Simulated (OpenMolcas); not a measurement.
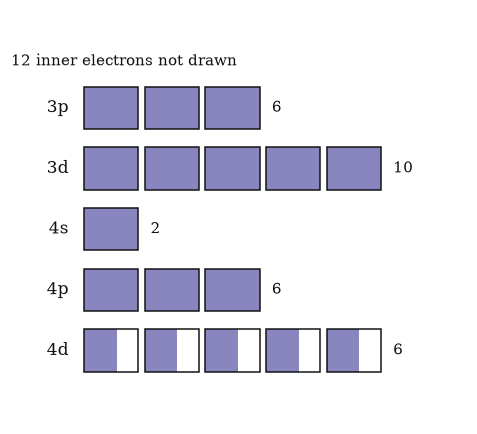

The outer shells of the leading configuration of the lowest level: a box for each of the 2l + 1 orbitals, shaded by the share of the shell that is filled, with the electron count at the right.

**Multiconfigurational calculation: Pd⁴⁺ (part 1 of 2)**

System: Pd⁴⁺.
Method: state-averaged CASSCF, active space 6 electrons in the shell 4d, basis ANO-RCC-VDZP, DKH2 scalar Hamiltonian, spin-orbit coupling by RASSI with atomic mean-field integrals (OpenMolcas).

**Summary**

```
                                 quantity                                                                 value
                                  outcome                                                             converged
                             lowest level                                                               4d⁶ ⁵D₄
                      first excited level                                                   4d⁶ ⁵D₃, 2,173 cm⁻¹
      energy of the lowest spin-free term                                                   −5038.16386 hartree
    energy of the lowest spin-orbit level                                                   −5038.17515 hartree
largest spread among components of a term                                                              0.0 cm⁻¹
                                 hardware  1 thread of Arm Neoverse V2, 24 GiB of memory available, shared host
                                wall time                                                                  20 s
```

**Remarks**

Without dynamic correlation the splittings between terms come out too large, often by 20 to 50 %. To bear in mind: small basis contracted for the neutral atom, rough for a high charge; only configurations of the active space are included.

**The input**
```
&GATEWAY
Coord
1

Pd 0.0 0.0 0.0
Basis=ANO-RCC-VDZP
Group=XYZ
NoMove
AngMom=0.0 0.0 0.0
AMFI
&SEWARD
&RASSCF
FileOrb=start.orb
Symmetry=1
Spin=5
nActEl=6 0 0
Inactive=9 9
Ras2=5 0
CIRoot=5 5 1
SDav=5
CIMx=300
Iter=120 100
PrWF=0.3
OrbListing=Nothing
MaxOrb=0
Atom
>>> COPY $Project.JobIph JOB001
&RASSCF
FileOrb=start.orb
Symmetry=1
Spin=3
nActEl=6 0 0
Inactive=9 9
Ras2=5 0
CIRoot=45 45 1
SDav=45
CIMx=300
Iter=120 100
PrWF=0.3
OrbListing=Nothing
MaxOrb=0
Atom
>>> COPY $Project.JobIph JOB002
&RASSCF
FileOrb=start.orb
Symmetry=1
Spin=1
nActEl=6 0 0
Inactive=9 9
Ras2=5 0
CIRoot=50 50 1
SDav=50
CIMx=300
Iter=120 100
PrWF=0.3
OrbListing=Nothing
MaxOrb=0
Atom
>>> COPY $Project.JobIph JOB003
&RASSI
NrOfJobIphs=3 5 45 50
1 2 3 4 5
1 2 3 4 5 6 7 8 9 10 11 12 13 14 15 16 17 18 19 20 21 22 23 24 25 26 27
28 29 30 31 32 33 34 35 36 37 38 39 40 41 42 43 44 45
1 2 3 4 5 6 7 8 9 10 11 12 13 14 15 16 17 18 19 20 21 22 23 24 25 26 27
28 29 30 31 32 33 34 35 36 37 38 39 40 41 42 43 44 45 46 47 48 49 50
IphNames
JOB001
JOB002
JOB003
EJob
SpinOrbit
DIPRint=1.0
SOCoupling=1000.0
Subsets=2
MEES
Property=10
'ANGMOM' 1 'ANGMOM' 2 'ANGMOM' 3 'MLTPL  1' 1 'MLTPL  1' 2 'MLTPL  1' 3
'AMFI' 1 'AMFI' 2 'AMFI' 3 'MLTPL  2' 6
SOProperty=3
'ANGMOM' 1 'ANGMOM' 2 'ANGMOM' 3
```

The file start.orb holds starting orbitals from an earlier step. A driver script formed the levels outside the program, from RASSI's spin-orbit matrix and the active-space energies, averaged over the components of each term or state.

Launched with:
```bash
OMP_NUM_THREADS=1 MOLCAS_MEM=1689 MOLCAS_PROJECT=a pymolcas a.inp > a.log  # once for each step of the input, in one work folder
```

**Log (extracts)**
```
--- SEWARD ---
Basis set label: PD.ANO-RCC...6S5P3D1F.

      Electronic valence basis set:
      ------------------
      Associated Effective Charge  46.000000 au
      Associated Actual Charge     46.000000 au
      Nuclear Model: Point charge

      Shell  nPrim  nBasis  Cartesian Spherical Contaminant
         s      21       6        X
         p      18       5        X
         d      13       3                 X
         f       6       1                 X
                  Relativistic Douglas-Kroll-Hess integrals:
                    - DKH order of Hamiltonian: 2
                    - DKH order of Properties : 0
                  Atomic mean-field integrals
--- RASSCF ---
Wave function specifications:
      -----------------------------

      Number of closed shell electrons          36
      Number of electrons in active shells       6
      Max number of holes in RAS1 space          0
      Max nr of electrons in RAS3 space          0
      Number of inactive orbitals               18
      Number of active orbitals                  5
      Number of secondary orbitals              20
      Spin quantum number                      2.0
      State symmetry                             1
Orbital specifications:
      -----------------------

      Symmetry species                           1   2
                                                ag  au
      Frozen orbitals                            0   0
      Inactive orbitals                          9   9
      Active orbitals                            5   0
      RAS1 orbitals                              0   0
      RAS2 orbitals                              5   0
      RAS3 orbitals                              0   0
      Secondary orbitals                         7  13
      Deleted orbitals                           0   0
      Number of basis functions                 21  22
      Number of CSFs                             5
      Number of root(s) required                 5
      Iter CI   SX   CI       RASSCF       Energy    max ROT     max BLB   max BLB  Level Ln srch  Step   QN
          iter iter root      energy       change     param      element    value   shift minimum  type update
 Nr of preliminary CI iterations:   1
      Total energies have been shifted. Add                -5000.00 au
        1   1    7    0   -37.36037562    0.00E+00   2.11E-01*  13  20 1  6.32E-01*  0.00   0.00    SX    NO
        2   1    6    0   -38.14307188   -7.83E-01*  1.76E-02    7  13 2  2.07E-01*  0.00   0.00    SX    NO
        3   1    5    0   -38.16341557   -2.03E-02*  6.69E-03    6  15 2  1.34E-02*  0.00   0.00    SX    NO
        4   1    5    0   -38.16381905   -4.03E-04*  1.54E-03    7  13 2  6.74E-03*  0.00   0.00    SX    NO
        5   1    5    0   -38.16385158   -3.25E-05*  5.05E-04    9  15 2 -1.78E-03*  0.00   0.74    QN   YES
        6   1    4    0   -38.16385652   -4.93E-06*  1.25E-05    7  10 2 -5.24E-05   0.00   1.01    QN   YES
        7   1    3    0   -38.16385652   -3.65E-09  -1.00E-06    7  10 2 -6.94E-06   0.00   1.10    QN   YES
      Convergence after  7 iterations
        8   1    3    0   -38.16385652   -3.27E-11  -1.00E-06    9  12 2 -1.07E-07   0.00   1.10    QN   YES
      Natural orbitals and occupation numbers for root  1
      sym 1:   1.000000   1.000000   1.000000   2.000000   1.000000
      Natural orbitals and occupation numbers for root  2
      sym 1:   2.000000   1.000000   1.000000   1.000000   1.000000
      Natural orbitals and occupation numbers for root  3
      sym 1:   1.000000   2.000000   1.000000   1.000000   1.000000
::    RASSCF root number  1 Total energy:  -5038.16385652
::    RASSCF root number  2 Total energy:  -5038.16385652
::    RASSCF root number  3 Total energy:  -5038.16385652
::    RASSCF root number  4 Total energy:  -5038.16385652
::    RASSCF root number  5 Total energy:  -5038.16385652
--- RASSCF ---
Wave function specifications:
      -----------------------------

      Number of closed shell electrons          36
      Number of electrons in active shells       6
      Max number of holes in RAS1 space          0
      Max nr of electrons in RAS3 space          0
      Number of inactive orbitals               18
      Number of active orbitals                  5
      Number of secondary orbitals              20
      Spin quantum number                      1.0
      State symmetry                             1
Orbital specifications:
      -----------------------

      Symmetry species                           1   2
                                                ag  au
      Frozen orbitals                            0   0
      Inactive orbitals                          9   9
      Active orbitals                            5   0
      RAS1 orbitals                              0   0
      RAS2 orbitals                              5   0
      RAS3 orbitals                              0   0
      Secondary orbitals                         7  13
      Deleted orbitals                           0   0
      Number of basis functions                 21  22
      Number of CSFs                            45
      Number of root(s) required                45
      Iter CI   SX   CI       RASSCF       Energy    max ROT     max BLB   max BLB  Level Ln srch  Step   QN
          iter iter root      energy       change     param      element    value   shift minimum  type update
 Nr of preliminary CI iterations:   1
      Total energies have been shifted. Add                -5000.00 au
        1   1    4    0   -38.01824891    0.00E+00  -6.54E-03   11  18 1 -1.27E-02*  0.00   0.00    SX    NO
        2   1    5    0   -38.01859311   -3.44E-04*  1.43E-03    9  13 2 -6.04E-03*  0.00   0.00    SX    NO
        3   1    5    0   -38.01862058   -2.75E-05*  6.34E-04    9  13 2  1.66E-03*  0.00   0.00    SX    NO
        4   1    5    0   -38.01862415   -3.57E-06*  2.24E-04    9  13 2 -6.82E-04*  0.00   0.00    SX    NO
        5   1    4    0   -38.01862465   -4.94E-07*  6.19E-05    9  13 2  2.48E-04*  0.00   0.73    QN   YES
        6   1    3    0   -38.01862473   -7.97E-08* -1.51E-07    9  10 2  9.73E-07   0.00   1.00    QN   YES
        7   1    2    0   -38.01862473   -5.46E-12  -1.98E-08    9  10 2  1.36E-07   0.00   1.01    QN   YES
      Convergence after  7 iterations
        8   1    2    0   -38.01862473    9.09E-13  -1.98E-08    9  13 2  2.09E-08   0.00   1.01    QN   YES
      Natural orbitals and occupation numbers for root  1
      sym 1:   1.003225   1.584421   0.959176   1.270942   1.182236
      Natural orbitals and occupation numbers for root  2
      sym 1:   1.120819   1.379884   0.852866   1.172153   1.474278
      Natural orbitals and occupation numbers for root  3
      sym 1:   0.884503   1.545244   1.091221   1.291532   1.187500
::    RASSCF root number  1 Total energy:  -5038.06777217
::    RASSCF root number  2 Total energy:  -5038.06777217
::    RASSCF root number  3 Total energy:  -5038.06777217
::    RASSCF root number  4 Total energy:  -5038.06777217
::    RASSCF root number  5 Total energy:  -5038.06777217
::    RASSCF root number  6 Total energy:  -5038.06777217
::    RASSCF root number  7 Total energy:  -5038.06777217
::    RASSCF root number  8 Total energy:  -5038.06777217
::    RASSCF root number  9 Total energy:  -5038.06777217
::    RASSCF root number 10 Total energy:  -5038.06777217
::    RASSCF root number 11 Total energy:  -5038.06777217
::    RASSCF root number 12 Total energy:  -5038.05563949
::    RASSCF root number 13 Total energy:  -5038.05563949
::    RASSCF root number 14 Total energy:  -5038.05563949
::    RASSCF root number 15 Total energy:  -5038.05341663
::    RASSCF root number 16 Total energy:  -5038.05341663
::    RASSCF root number 17 Total energy:  -5038.05341663
::    RASSCF root number 18 Total energy:  -5038.05341663
::    RASSCF root number 19 Total energy:  -5038.05341663
::    RASSCF root number 20 Total energy:  -5038.05341663
::    RASSCF root number 21 Total energy:  -5038.05341663
::    RASSCF root number 22 Total energy:  -5038.04406051
::    RASSCF root number 23 Total energy:  -5038.04406051
::    RASSCF root number 24 Total energy:  -5038.04406051
::    RASSCF root number 25 Total energy:  -5038.04406051
::    RASSCF root number 26 Total energy:  -5038.04406051
::    RASSCF root number 27 Total energy:  -5038.04406051
::    RASSCF root number 28 Total energy:  -5038.04406051
::    RASSCF root number 29 Total energy:  -5038.04406051
::    RASSCF root number 30 Total energy:  -5038.04406051
--- RASSCF ---
Wave function specifications:
      -----------------------------

      Number of closed shell electrons          36
      Number of electrons in active shells       6
      Max number of holes in RAS1 space          0
      Max nr of electrons in RAS3 space          0
      Number of inactive orbitals               18
      Number of active orbitals                  5
      Number of secondary orbitals              20
      Spin quantum number                      0.0
      State symmetry                             1
Orbital specifications:
      -----------------------

      Symmetry species                           1   2
                                                ag  au
      Frozen orbitals                            0   0
      Inactive orbitals                          9   9
      Active orbitals                            5   0
      RAS1 orbitals                              0   0
      RAS2 orbitals                              5   0
      RAS3 orbitals                              0   0
      Secondary orbitals                         7  13
      Deleted orbitals                           0   0
      Number of basis functions                 21  22
      Number of CSFs                            50
      Number of root(s) required                50
      Iter CI   SX   CI       RASSCF       Energy    max ROT     max BLB   max BLB  Level Ln srch  Step   QN
          iter iter root      energy       change     param      element    value   shift minimum  type update
 Nr of preliminary CI iterations:   1
      Total energies have been shifted. Add                -5000.00 au
        1   1    4    0   -37.94619763    0.00E+00  -2.83E-03   10  17 1 -5.54E-03*  0.00   0.00    SX    NO
        2   1    5    0   -37.94628473   -8.71E-05*  6.14E-04    9  13 2 -3.05E-03*  0.00   0.00    SX    NO
        3   1    5    0   -37.94629166   -6.92E-06*  2.73E-04    9  13 2  8.31E-04*  0.00   0.00    SX    NO
        4   1    4    0   -37.94629255   -8.97E-07*  9.62E-05    9  13 2 -3.42E-04*  0.00   0.00    SX    NO
        5   1    4    0   -37.94629268   -1.24E-07*  2.66E-05    9  13 2  1.24E-04*  0.00   0.73    QN   YES
        6   1    2    0   -37.94629270   -1.99E-08* -6.98E-08    9  10 2  5.36E-07   0.00   1.00    QN   YES
        7   1    2    0   -37.94629270   -1.82E-12   1.43E-08    9  10 2  6.48E-08   0.00   1.00    QN   YES
      Convergence after  7 iterations
        8   1    2    0   -37.94629270   -1.82E-12   1.43E-08    9  13 2  7.59E-09   0.00   1.00    QN   YES
      Natural orbitals and occupation numbers for root  1
      sym 1:   1.187564   0.960361   0.927393   1.637078   1.287604
      Natural orbitals and occupation numbers for root  2
      sym 1:   1.582734   1.482452   0.938437   1.136775   0.859602
      Natural orbitals and occupation numbers for root  3
      sym 1:   1.426087   0.959272   1.342144   1.161430   1.111067
::    RASSCF root number  1 Total energy:  -5038.01983194
::    RASSCF root number  2 Total energy:  -5038.01983194
::    RASSCF root number  3 Total energy:  -5038.01983194
::    RASSCF root number  4 Total energy:  -5038.01983194
::    RASSCF root number  5 Total energy:  -5038.01983194
::    RASSCF root number  6 Total energy:  -5038.01983194
::    RASSCF root number  7 Total energy:  -5038.01983194
::    RASSCF root number  8 Total energy:  -5038.01983194
::    RASSCF root number  9 Total energy:  -5038.01983194
::    RASSCF root number 10 Total energy:  -5038.01983194
::    RASSCF root number 11 Total energy:  -5038.01983194
::    RASSCF root number 12 Total energy:  -5038.01983194
::    RASSCF root number 13 Total energy:  -5038.01983194
::    RASSCF root number 14 Total energy:  -5038.01100977
::    RASSCF root number 15 Total energy:  -5038.01100977
::    RASSCF root number 16 Total energy:  -5038.01100977
::    RASSCF root number 17 Total energy:  -5038.01100977
::    RASSCF root number 18 Total energy:  -5038.01100977
::    RASSCF root number 19 Total energy:  -5038.01100977
::    RASSCF root number 20 Total energy:  -5038.01100977
::    RASSCF root number 21 Total energy:  -5038.01100977
::    RASSCF root number 22 Total energy:  -5038.01100977
::    RASSCF root number 23 Total energy:  -5037.98637586
::    RASSCF root number 24 Total energy:  -5037.97610202
::    RASSCF root number 25 Total energy:  -5037.97610202
::    RASSCF root number 26 Total energy:  -5037.97610202
::    RASSCF root number 27 Total energy:  -5037.97610202
::    RASSCF root number 28 Total energy:  -5037.97610202
::    RASSCF root number 29 Total energy:  -5037.94886422
::    RASSCF root number 30 Total energy:  -5037.94886422
```

(Continued in part 2.)
